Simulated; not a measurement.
# Magnetic couplings in CrO₂

CrO₂ in the tetragonal space group P4₂/mnm; a = 4.421 Å and c = 2.917 Å. The couplings belong to the ferromagnetic state, calculated with the PBEsol+U functional (a plane-wave cutoff of 420 eV and 8 × 8 × 10 k-points), with U = 3.5 eV on Cr d; the moments are 1.98 μB on Cr, counted near the atoms alone. They come from small turns of the moments, whose directions were held while everything else could respond. J is defined by E = −Σ J(ij) e(i)·e(j), with unit vectors along the moments and each pair counted twice, so positive values favour parallel moments.

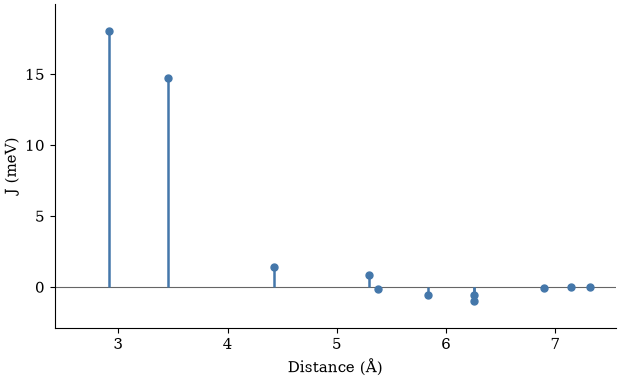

Pairs Cr–Cr at 2.92 Å (2 neighbours) have the strongest coupling: 18.0 meV, which favours parallel moments. The next strongest, 14.7 meV at 3.45 Å, also favours parallel moments. No pair farther apart than 3.45 Å has more than a tenth of the largest coupling. As a check, the couplings were set against total energies of other collinear orders: the costliest of the five lies 280.2 meV a magnetic atom above this state in self-consistent runs, and 233.1 meV by the couplings. The measured Curie temperature is about 393 K (arXiv:cond-mat/0701671).

Wall times of the underlying runs (PBEsol+U, spin-polarised, CrO2, cutoff 420 eV), all on 4 threads of Arm Neoverse V1, shared host:

| run | atoms | k-mesh | wall time |
| --- | --- | --- | --- |
| SCF | 12 | 8×8×5 | 17 s |
| SCF | 6 | 8×8×10 | 13 s |
| SCF | 12 | 8×4×10 | 30 s |
| SCF | 12 | 7×7×14 | 27 s |
| SCF | 12 | 7×6×10 | 30 s |
| SCF, exchange couplings and bands, from a saved state | 6 | 8×8×10 | 31 min |

Each time is that of one step. Some steps read the files of earlier runs, which need not all be listed here.
